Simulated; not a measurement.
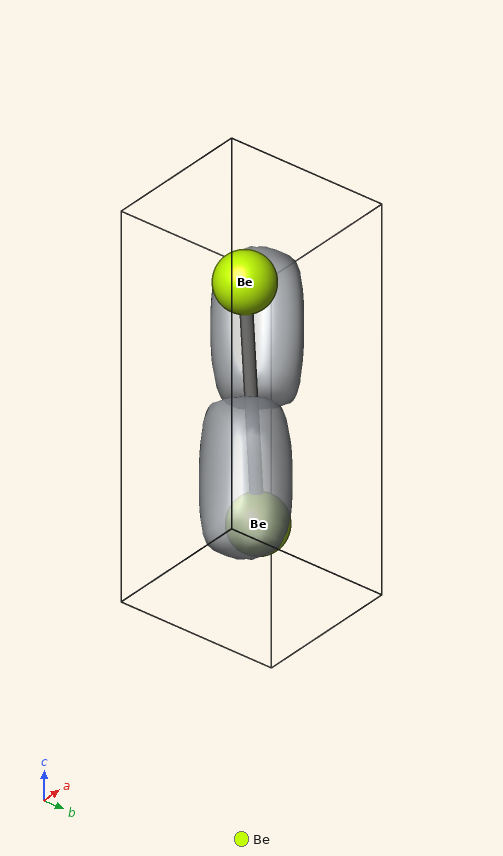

*Be. Isosurface of the electron localisation function at 0.7 (grey), seen at an oblique angle. Core shells are left out. Sticks mark near contacts.*

Space group P6₃/mmc; computed pressure about −4 GPa in this cell; the program warned that a starting moment wasn't kept; spin-polarised, but the moments vanished.

These are results of an electronic-structure code, the program Kohn-Sham DFT of a periodic cell, PBEsol, all-electron PAW datasets made for the crystal, not measurements.

In a PAW calculation such maps are meaningful between the atoms, not at the nuclei.

Input

```
crystal:
  lattice:
    - [2.2853, 0.0, 0.0]
    - [-1.14265, 1.9791278553, 0.0]
    - [0.0, 0.0, 3.5842]
  atoms:
    - { symbol: Be, position: [0.6666666667, 0.3333333333, 0.75], spin: 0.5 }
    - { symbol: Be, position: [0.3333333333, 0.6666666667, 0.25], spin: 0.5 }
kpoints:
  mp_grid: { grid: [13, 13, 8] }
scf:
  occupations: { method: fermi_dirac, width: 0.05 }
hamiltonian:
  xc: pbesol
  pseudopotentials: { kind: all_electron, datasets: crystal }
magnetization:
  spin_polarized: true
output:
  forces: true
  stress: true
  eigenvalues: true
  elf: true
  volumetric_format: npy
```

Run with:

```sh
dft run input.yaml --threads 1 --pin off --max-ram 2560MiB --backend cpu --events-out ev --progress --plain --runs-dir out
```

Below, planes, directions and counts refer to the conventional cell (a = 2.29 Å, b = 2.29 Å, c = 3.58 Å, α = 90.00°, β = 90.00°, γ = 120.00°).

> Describe the localisation domains.

The surface consists of two pockets between the atoms, centred on no nucleus (multi-centre or interstitial), counted in one cell of 2 atoms. Regions shared between cells count once. There are no localised bonds or lone pairs at this value. Along the contacts the grid gives the following. Be–Be (2.23 Å): the ELF peaks at about 0.65 between the atoms. Be–Be (2.29 Å): the ELF peaks at about 0.60 between the atoms.

Timing: the run behind this (2 atoms in its input) took 11 s of wall time on one thread of AMD EPYC 7R43 (Zen 3), with a peak memory of 0.38 GiB. The host was shared, and the program was a development build.
